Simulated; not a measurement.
# Monte Carlo simulation of the spins in AlFe₃C

AlFe₃C, cubic, space group Pm3̄m (No. 221), a = 3.790 Å. Classical Heisenberg spins (648 of them), simulated by Monte Carlo with exchange couplings computed with PBEsol.

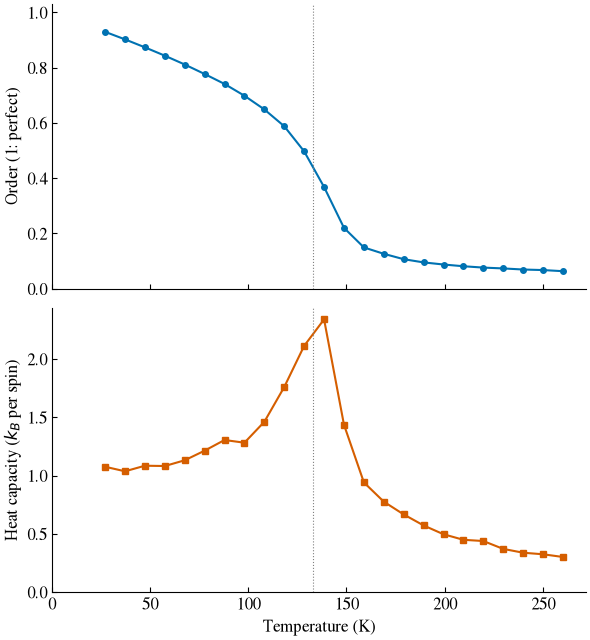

The heat capacity peaks near 133 K, where the ferromagnetic order breaks down; the grid of temperatures makes this uncertain by some 10 K. Mean-field theory with the same couplings puts the transition at 226 K, about 70 % higher, because it leaves out the fluctuations of neighbouring spins. Couplings and temperature belong to the order that was computed; the real material may order differently. Above the peak a little order remains because the simulated piece of crystal is finite, and the scatter of the points is statistical. Towards low temperature the heat capacity tends to one k_B per spin, not to zero: the spins are classical vectors.

Whether AlFe₃C takes this structure at room conditions isn't tested here.

Measured cost: 11 min on 4 threads of Intel Xeon 6975P-C (Granite Rapids), shared host (SCF, exchange couplings and bands, from a saved state, PBEsol, spin-polarised, AlFe3C, 5 atoms, k-mesh 10×10×10, cutoff 420 eV). The earlier runs whose files it reads are not counted.
